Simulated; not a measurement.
# Cr_Si (−2) in a 72-atom cell of SiO2 (P3_121), part 2 of 2

One charge state (−2) of a substitutional impurity in SiO2 (P3_121), run in a cell of 72 host atoms with 1 Si taken out and 1 Cr put in.

Plane-wave PAW DFT, r2SCAN; relaxation and single points of a defect supercell at fixed charge in a uniform background.

So far: Set-up; Relaxing the atoms, r2SCAN.

## 2. Relaxing the atoms, r2SCAN (continued)

Level of this step: plane-wave PAW DFT, r2SCAN; relaxation of all atoms of a defect supercell at fixed charge in a uniform background; PAW set soft_1.

Relaxation path:

| step | energy less that of the first step (eV) | largest force component (eV/Å) |
| --- | --- | --- |
| 1 | 0.0000 | 9.2421 |
| 2 | -4.5348 | 4.6487 |
| 3 | -7.3724 | 2.0467 |
| 4 | -8.4436 | 0.7930 |
| 5 | -8.7003 | 0.4895 |
| 6 | -8.9253 | 0.6568 |
| 7 | -9.0115 | 0.2600 |
| 8 | -9.0802 | 0.2362 |
| 9 | -9.1267 | 0.1605 |
| 10 | -9.1358 | 0.0388 |
| 11 | -9.1304 | 0.1536 |
| 12 | -9.1367 | 0.0735 |
| 13 | -9.1368 | 0.0266 |
| 14 | -9.1371 | 0.0104 |

Relaxation step 11 was tried and not accepted.

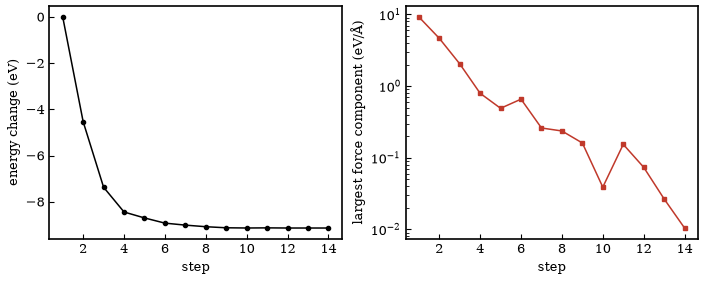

Energy and largest force along the relaxation.

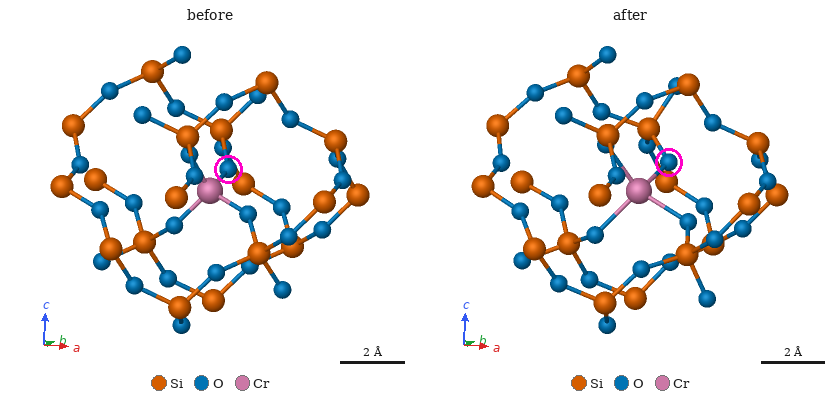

Before and after: the atoms that start within 5 Å of the centre. O14, which moves most, is ringed if it is among them.

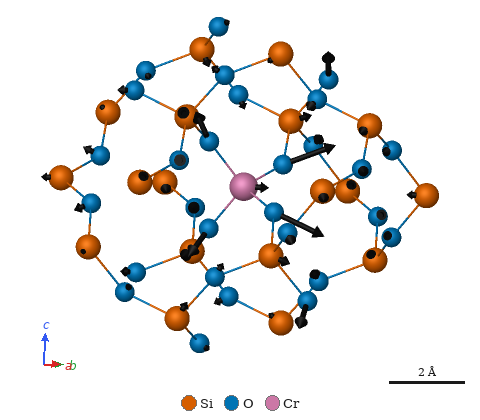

Displacements in the relaxation from the typed sites near the centre, exaggerated, the mean shift taken out; the longest in the cell stands for 0.61 Å.

The atoms that moved most (Å, from the sites as typed, ahead of the random displacement, the mean shift of all atoms taken out):

| atom | dx | dy | dz | length |
| --- | --- | --- | --- | --- |
| O14 | 0.266 | 0.500 | 0.239 | 0.615 |
| O9 | 0.300 | 0.480 | -0.238 | 0.614 |
| O35 | -0.326 | 0.136 | 0.292 | 0.458 |
| O42 | 0.279 | -0.213 | -0.291 | 0.456 |
| O4 | 0.143 | -0.287 | -0.303 | 0.442 |
| O16 | -0.321 | -0.021 | 0.303 | 0.441 |
| O36 | -0.024 | 0.173 | 0.150 | 0.230 |
| O41 | 0.161 | 0.065 | -0.150 | 0.229 |

The largest force component ends at 0.0104 eV/Å, within the tolerance of 0.02 eV/Å. The energy fell by 9.14 eV, counted from the randomly displaced start.

Neighbours of Cr10 at the end:

| atom | distance (Å) |
| --- | --- |
| O14 | 1.973 |
| O9 | 1.973 |
| O16 | 1.984 |
| O4 | 1.984 |
| Si2 | 3.093 |
| Si12 | 3.093 |
| Si30 | 3.129 |
| Si38 | 3.129 |

## 3. Single point on the relaxed structure

Defect states can disperse in a cell of this size, so the energy is taken again at a 2×2×2 shifted mesh, on the relaxed structure. This run also reports how far each state near the gap is spread, and the spin density at the nuclei.

The sampling is now a 2×2×2 shifted mesh.

File qm2_M4.point/input.yaml:

```yaml
crystal:
  checkpoint: "../qm2_M4.relax.run"
  host: checkpoint
total_charge: -2
basis:
  ecutwfc: 500
  xc_grid: 2
hamiltonian:
  xc: r2scan
  pseudopotentials: { kind: paw, paw: { folder: soft_1 } }
kpoints:
  mp_grid: { grid: [2, 2, 2], shift: [0.5, 0.5, 0.5] }
magnetization:
  spin_polarized: true
  initial_magnetization: 4
  spin_locking: { lock_magnetization: hard }
scf:
  occupations: { method: fermi_dirac, width: 0.01 }
  max_iter: 80
output:
  forces: true
  eigenvalues: true
  charged_corrections:
    epsilon: [2.49, 2.49, 2.52]
    static_epsilon: [4.64, 4.64, 4.86]
    defect_position: [0.265514, 0.265514, 0.5]
  eigenstates: { localisation: true }
  populations: true
  efg: {}
  band_densities: [{ bands: [v1, v1] }, { bands: [c1, c1] }]
  write_density: true
  write_potential: true
  volumetric_format: npy
  elf: true
checkpoint:
  read: "../qm2_M4.relax.run"
  write: "../qm2_M4.point.run"
  compress: false
  write_wavefunctions: false
  write_every: 100000
```

Command:

```sh
$ dft run input.yaml --threads 4 --pin off --max-ram 15073MiB --backend cpu --events-out ev --progress --plain --runs-dir out
```

Numbers of over 12 decimals in the logs are rounded to 6 here.

The log of the run:

```text
[...]
crystal.checkpoint: the structure is that of <dir>, a `relax` run, at its step 14: its result, under r2scan at a charge of -2 e; 72 atoms read, 1 with a starting moment; crystal.structure_sha256 for this input is
[...]
Crystal: 72 atoms, lattice volume = 908.797 Å³
Basis set: ecut = 500 eV, 23025 PW (Γ), exchange–correlation on 144×144×160 points (8 copies of the dense FFT grid, shifted against one another)
Bands: 272, of which v1, the nominal top of the filled ones, is band 198 counted from 1 (197 counted from 0)
Symmetry: 1 space group operations
[...]
k-points: 4 of 8 (time reversal used)
[...]
Stability of the state it starts from, as read at its close in the collinear treatment: not read, because the mixer in use, unlike msr1, does not test its closes by its own steps (another_mixer); its run was given moments
Starting moments: Σ|m| = 4 μB on 1 of 72 sites; this step starts from the density that it was given
[...]
SCF iter   5: F=-45448.925311 eV  HF=-45448.925311 eV  |F-HF|=1.85e-8  |Δ(HF+E_count)|=   2.04e-7  Δρ=1.74e-6 (↑1.74e-6 ↓1.61e-6)  dr2=8.09e-8  dr2_τ=9.14e-10  dr2_m=2.84e-10  M=4.000 μB ∫|m|=4.071 μB  ethr=2.53e-11  ⟨swp⟩=12.1  Hψ=16167  notcnv=0
SCF 1 converged in 5 iterations: F = -45448.925311 eV  dr2 = 8.09e-8
[...]
this state was not tested for a lower state beside it, because the mixer in use, unlike msr1, does not test its closes by its own steps (another_mixer; see scf.mixing.algorithm and scf.lower_state_search)
SCF converged after 5 iterations
Magnetization: 4.0000 μB (200.0000 up, 196.0000 down)
Absolute magnetization: 4.0763 μB (∫|ρ↑−ρ↓|, with the PAW one-centre terms)
[...]
Per-site moments (μB) at R_I (Å): [(3.902005748112722e-5, 0.664025), (0.000841094, 0.644914), (4.010247425463308e-5, 0.662514), [... 69 left out ...]
Free energy (F): -45448.925311 eV
[...]
Internal energy: -45448.925311 eV  (E = F + TS)
E sigma→0 (E₀):  -45448.925311 eV
Fermi energy:    8.176018 (↑ 8.181887, ↓ 6.184633) eV
[...]
--- Forces (eV/Å), atoms counted from 1 ---
  atom   1  Si    -0.00581040    -0.00737194    -0.00012044
  atom   2  Si    -0.00137078    -0.00378276     0.00207154
  [... 1 atom left out ...]
  atom   4  O     -0.00561282    -0.00404808     0.00479110
  [... 4 atoms left out ...]
  atom   9  O     -0.00401096     0.00390338     0.00492717
  atom  10  Cr    -0.00022667    -0.00137650     0.00003717
  [... 1 atom left out ...]
  atom  12  Si    -0.00239790    -0.00399100    -0.00195080
  [... 1 atom left out ...]
  atom  14  O      0.00249708    -0.00169389    -0.00376439
  [... 1 atom left out ...]
  atom  16  O     -0.00246615    -0.00400819    -0.00529680
  [... 13 atoms left out ...]
  atom  30  Si    -0.00170498    -0.00085157     0.00316464
  [... 7 atoms left out ...]
  atom  38  Si     0.00273836    -0.00273662    -0.00462695
  [... 6 atoms left out ...]
  atom  45  O     -0.00222765     0.00317449     0.00355973
  [... 27 atoms left out ...]
  max |Σ_I F_I| component: 9.01e-4 eV/Å
--- PAW observables at the nuclei: V_zz in 10²¹ V/m², potentials from the cell's mean, atoms counted from 1 ---
  [... 2 lines on atoms farther from the defect left out ...]
  atom   2  Si V_zz =    -4.684000   η = 0.0737   by run symmetry: allowed
            electrostatic potential = -1355.029417 V   contact ρ = 12846.032020 e/Å³   contact ρ_s (e/Å³): all electrons +0.016776, valence +0.017907
  [... 2 lines on atoms farther from the defect left out ...]
  atom   4  O  V_zz =    +5.109259   η = 0.5711   by run symmetry: allowed
[...]
atom   9  O  V_zz =    +4.013343   η = 0.6197   by run symmetry: allowed
[...]
atom  10  Cr V_zz =    -3.094317   η = 0.4134   by run symmetry: allowed
[...]
atom  12  Si V_zz =    -4.684536   η = 0.0733   by run symmetry: allowed
[...]
atom  14  O  V_zz =    +4.013798   η = 0.6209   by run symmetry: allowed
[...]
atom  16  O  V_zz =    +5.111289   η = 0.5700   by run symmetry: allowed
[...]
atom  30  Si V_zz =    -4.348465   η = 0.1672   by run symmetry: allowed
[...]
atom  38  Si V_zz =    -4.351187   η = 0.1670   by run symmetry: allowed
[...]
atom  45  O  V_zz =    +9.325369   η = 0.1705   by run symmetry: allowed
[...]
F Makov-Payne    = n/a  (the rows are of the electrons' constant alone; dft place-levels tells what screens the charge)
[...]
--- Band table (eV; the first three rows and the last of 8) ---
[...]
[... further k-points left out ...]
--- Löwdin populations: 72 sites ---
  site symbol       q [e]    m [muB]
     0     Si      2.2096     0.0004
     1     Si      2.2870     0.0073
  [... 1 atom left out ...]
     3      O      6.8658     0.0386
  [... 4 atoms left out ...]
     8      O      6.8753     0.0423
     9     Cr     12.8796     3.7226
  [... 1 atom left out ...]
    11     Si      2.2870     0.0073
  [... 1 atom left out ...]
    13      O      6.8753     0.0423
  [... 1 atom left out ...]
    15      O      6.8659     0.0386
  [... 13 atoms left out ...]
    29     Si      2.2873     0.0092
  [... 7 atoms left out ...]
    37     Si      2.2873     0.0092
  [... 6 atoms left out ...]
    44      O      6.8030     0.0017
  [... 27 atoms left out ...]
  spilling = 0.013311 (of n_electrons = 396.000000)
--- Band densities, each state counted as filled ---
  window                                       electrons  max residual (eV)  cut levels
  bands: [v1, v1]                    1.000000 + 1.000000             7.9e-5           0
  bands: [c1, c1]                    1.000000 + 1.000000             8.4e-5           0
```

Wall time 3.3 min (4 threads of Arm Neoverse V2, shared host); peak memory 6.3 GiB; 13 min of CPU time.

Under r2SCAN at a 2×2×2 shifted mesh the largest force component on this structure is 0.01 eV/Å.

States next to the filling edge at the first k-point, on the run's own zero (eigenstates.tsv). The participation number counts the atoms that a state is spread over, of 72; bands count from 0.

| spin | band | energy (eV) | occupation | participation | largest share on | share |
| --- | --- | --- | --- | --- | --- | --- |
| down | 190 | 2.647 | 1.00 | 5.6 | O16 | 0.35 |
| down | 191 | 2.745 | 1.00 | 4.5 | O9 | 0.33 |
| down | 192 | 2.828 | 1.00 | 7.3 | O16 | 0.20 |
| down | 193 | 3.008 | 1.00 | 4.9 | O9 | 0.31 |
| down | 194 | 3.209 | 1.00 | 4.0 | O9 | 0.35 |
| down | 195 | 3.358 | 1.00 | 4.4 | O16 | 0.32 |
| down | 196 | 9.435 | 0.00 | 65.3 | O61 | 0.03 |
| down | 197 | 10.110 | 0.00 | 41.3 | Cr10 | 0.09 |
| down | 198 | 10.158 | 0.00 | 52.8 | O69 | 0.03 |
| down | 199 | 10.344 | 0.00 | 61.8 | Cr10 | 0.03 |
| down | 200 | 10.717 | 0.00 | 13.5 | Cr10 | 0.25 |
| up | 194 | 3.072 | 1.00 | 4.5 | O9 | 0.32 |
| up | 195 | 3.284 | 1.00 | 4.5 | O16 | 0.32 |
| up | 196 | 6.420 | 1.00 | 1.5 | Cr10 | 0.81 |
| up | 197 | 6.920 | 1.00 | 1.4 | Cr10 | 0.83 |
| up | 198 | 7.314 | 1.00 | 1.6 | Cr10 | 0.79 |
| up | 199 | 7.347 | 1.00 | 1.6 | Cr10 | 0.80 |
| up | 200 | 9.058 | 0.00 | 1.8 | Cr10 | 0.74 |
| up | 201 | 9.448 | 0.00 | 64.9 | O61 | 0.03 |
| up | 202 | 10.145 | 0.00 | 55.0 | O49 | 0.04 |
| up | 203 | 10.188 | 0.00 | 51.9 | O5 | 0.04 |
| up | 204 | 10.371 | 0.00 | 63.2 | O50 | 0.03 |

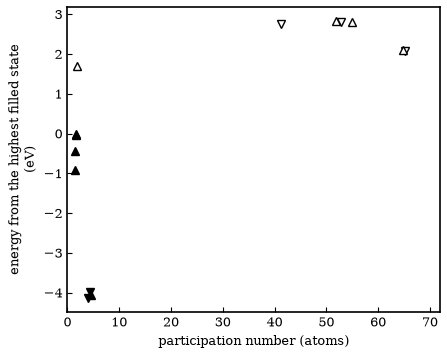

States next to the filling edge at the first k-point: energy against spread. Filled marks are occupied, open marks empty; triangles up and down are the spins.

Under r2SCAN at the first k-point of a 2×2×2 shifted mesh, the highest filled state is spin up, spread over 2 of 72 atoms, and the lowest empty one, 1.71 eV above it, is spin up, spread over 2 of 72 atoms.

Valence electrons by atom (Löwdin), nearest atoms first, with the excess over far atoms of the same element, which can also hold differences between inequivalent host sites (the log counts sites from 0):

| atom | distance from the centre (Å) | electrons | excess |
| --- | --- | --- | --- |
| Cr10 | 0.18 | 12.880 | - |
| O4 | 1.87 | 6.866 | 0.066 |
| O16 | 1.88 | 6.866 | 0.066 |
| O9 | 2.09 | 6.875 | 0.076 |
| O14 | 2.10 | 6.875 | 0.076 |
| Si2 | 2.99 | 2.287 | 0.075 |
| Si12 | 3.01 | 2.287 | 0.074 |
| Si38 | 3.19 | 2.287 | 0.075 |

The largest moments in the atoms' spheres: Cr10 2.97, O4 0.02, O16 0.02, O14 0.02, O9 0.02, Si38 0.00 μB.

Contact couplings A = (2/3) μ0 ge μB gN μN ρs / (2S h), for each element's most abundant magnetic isotope:

| atom | isotope | distance from the centre (Å) | contact spin density (e/Å³) | A (MHz) |
| --- | --- | --- | --- | --- |
| Cr10 | 53Cr | 0.18 | -1.81 | 16.9 |
| Si38 | 29Si | 3.19 | 0.133 | -4.4 |
| Si30 | 29Si | 3.19 | 0.133 | -4.4 |
| O9 | 17O | 2.09 | 0.159 | -3.6 |
| O14 | 17O | 2.10 | 0.158 | -3.5 |
| O45 | 17O | 3.35 | 0.0470 | -1.1 |
| O32 | 17O | 3.36 | 0.0465 | -1.0 |
| O42 | 17O | 4.35 | 0.0386 | -0.9 |
| O35 | 17O | 4.36 | 0.0386 | -0.9 |
| O26 | 17O | 3.58 | 0.0354 | -0.8 |

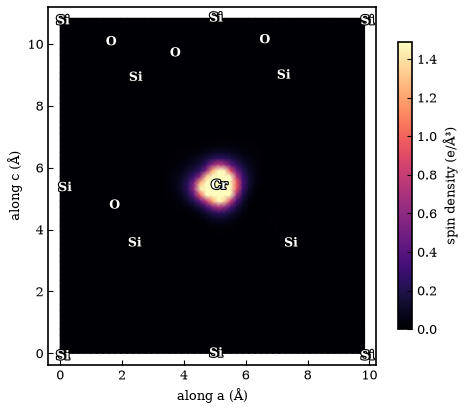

Spin density in the ac plane at fractional y = 0.266, through the centre, with atoms of Si and Cr and O within 0.45 Å of it.

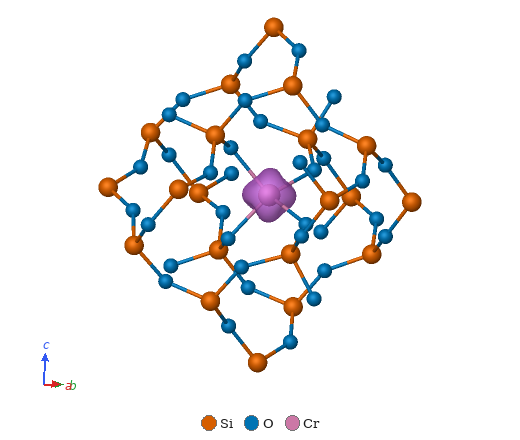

Surface of spin density = 0.31 e/Å³, which holds about 70 % of the integral of its size. Atoms within 5.5 Å of the centre are drawn.

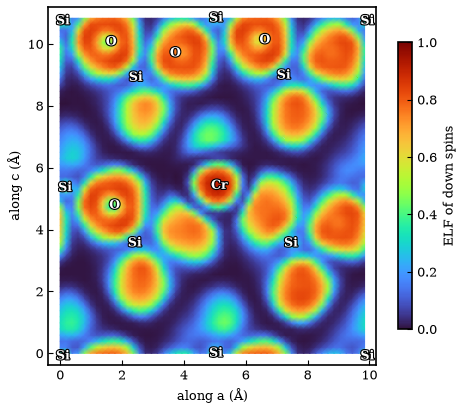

ELF of down spins in the ac plane at fractional y = 0.266, through the centre, with atoms of Si and Cr and O within 0.45 Å of it. It is the smooth field of the valence electrons, not physical close to the nuclei.

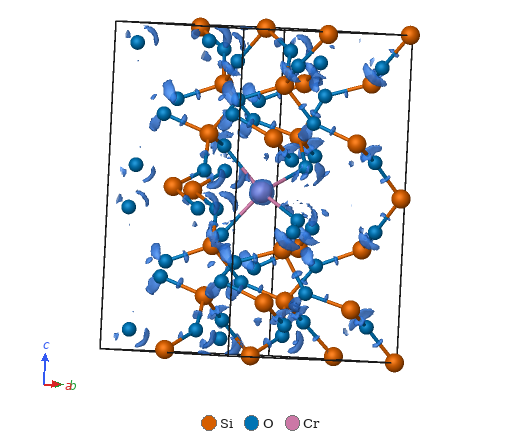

Surface of ELF of down spins = 0.85. Bonds to atoms that aren't drawn are left out.

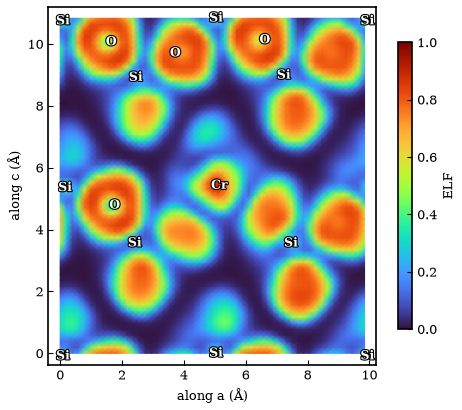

ELF in the ac plane at fractional y = 0.266, through the centre, with atoms of Si and Cr and O within 0.45 Å of it. It is the smooth field of the valence electrons, not physical close to the nuclei.

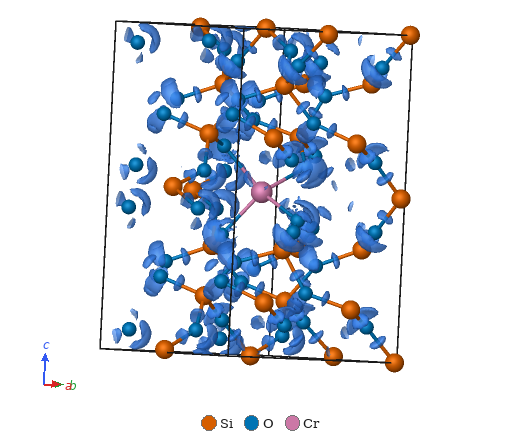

Surface of ELF = 0.84. Bonds to atoms that aren't drawn are left out.

## 4. Summary of results

```
charge                                                                 : −2
total moment                                                           : 4.00 μB, locked in the input
energy gained in the first finished relaxation of this state as set up : 9.14 eV, from the randomly displaced start
largest displacement from the ideal sites                              : 0.61 Å
neighbours of Cr10                                                     : O 1.97, O 1.97, O 1.98, O 1.98, Si 3.09, Si 3.09, Si 3.13, Si 3.13 Å
move of Cr10 off its site                                              : 0.17 Å
highest filled state at the first k-point                              : spin up, spread over 2 of 72 atoms
lowest empty state at the first k-point                                : 1.71 eV above it, spin up, spread over 2 of 72 atoms
largest moment in an atom's sphere                                     : 2.97 μB on Cr10
largest contact hyperfine coupling                                     : 16.9 MHz (53Cr, Cr10)
```

In words: At charge −2 the cell relaxes by 9.14 eV from its start (a figure that depends in part on that start) in its first finished relaxation; after the last one (r2SCAN) atoms stand up to 0.61 Å from the ideal sites; at the first k-point the highest filled state is spread over 2 of 72 atoms and the lowest empty one lies 1.71 eV above it. The energy fell by 9.137 eV from the randomly displaced start; against the sites as typed, O14 ends farthest off, by 0.61 Å, once the mean shift is taken out. Atoms in the farther half of the cell moved by 0.10 Å (median): the host may distort by itself, the coarse k-points may move its atoms, or the cell is too small for the defect's strain, so these moves and energies may not be those of an isolated defect. Keep in mind: r2SCAN makes the gap too small and tends to spread out bound carriers.

[Logs are printed without paths, hosts, clocks, repeated set-up lines and the standing remarks that a program may print on its own settings, such as how far it seeks lower states.]

[Hosts, paths, dates, database ids (printed as entryN), source tags and the programs' standing remarks are cut or masked in the printed files.]

[A defect's name tells the site on which it was built; relaxed atoms can leave that site.]

[For some hosts the program warned that the k-mesh of the response run may be too coarse for force constants and the static dielectric constant; such warnings are not shown here.]
